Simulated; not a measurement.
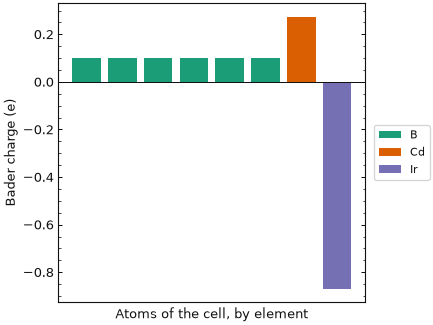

Bader charges of the atoms (positive: electrons lost).

This input was run:

```
crystal:
  lattice:
    - [0.0, 4.3347357017, 4.3347357017]
    - [4.3347357017, 0.0, 4.3347357017]
    - [4.3347357017, 4.3347357017, 0.0]
  atoms:
    - { symbol: Cd, position: [0.0, 0.0, 0.0] }
    - { symbol: B, position: [0.7357753163, 0.2642246837, 0.2642246837] }
    - { symbol: B, position: [0.2642246837, 0.7357753163, 0.7357753163] }
    - { symbol: B, position: [0.2642246837, 0.7357753163, 0.2642246837] }
    - { symbol: B, position: [0.7357753163, 0.2642246837, 0.7357753163] }
    - { symbol: B, position: [0.2642246837, 0.2642246837, 0.7357753163] }
    - { symbol: B, position: [0.7357753163, 0.7357753163, 0.2642246837] }
    - { symbol: Ir, position: [0.5, 0.5, 0.5] }
basis:
  ecutwfc: 420
kpoints:
  mp_grid: { grid: [8, 8, 8] }
  band_path:
    path:
      - [[0.0, 0.0, 0.0], [0.5, 0.0, 0.5], [0.625, 0.25, 0.625]]
      - [[0.375, 0.375, 0.75], [0.0, 0.0, 0.0], [0.5, 0.5, 0.5], [0.5, 0.25, 0.75], [0.5, 0.0, 0.5]]
    npoints: 14
hamiltonian:
  xc: pbe
scf:
  occupations: { method: gaussian, width: 0.1 }
  n_extra_bands: 20
output:
  forces: true
  stress: true
  eigenvalues: true
  populations: true
  dos: { projected: true, de: 0.02, nscf_kmesh: { grid: [10, 10, 10] } }
  bader: true
  write_density: true
  write_potential: true
  elf: true
  volumetric_format: npy
```

Run as:
```bash
dft run input.yaml --threads 1 --pin off --max-ram 2048MiB --backend cpu --events-out ev --progress --plain --runs-dir out
```

**What are the charges by element?**

The Bader charges are Cd +0.27 e, B +0.10 e and Ir −0.87 e. Summed over the cell, B gives up most (0.6 e) and Ir takes most (0.9 e).

The structure is an invented one, so it need not be a known or stable phase. Spin-orbit coupling is left out, which matters for Ir.

Time and hardware: the PBE single point behind this (8 atoms in its input) took 1.9 min of wall time on one thread of Arm Neoverse V2, with a peak memory of 0.65 GiB. The host was shared, so the time is rough. The program was a development build.
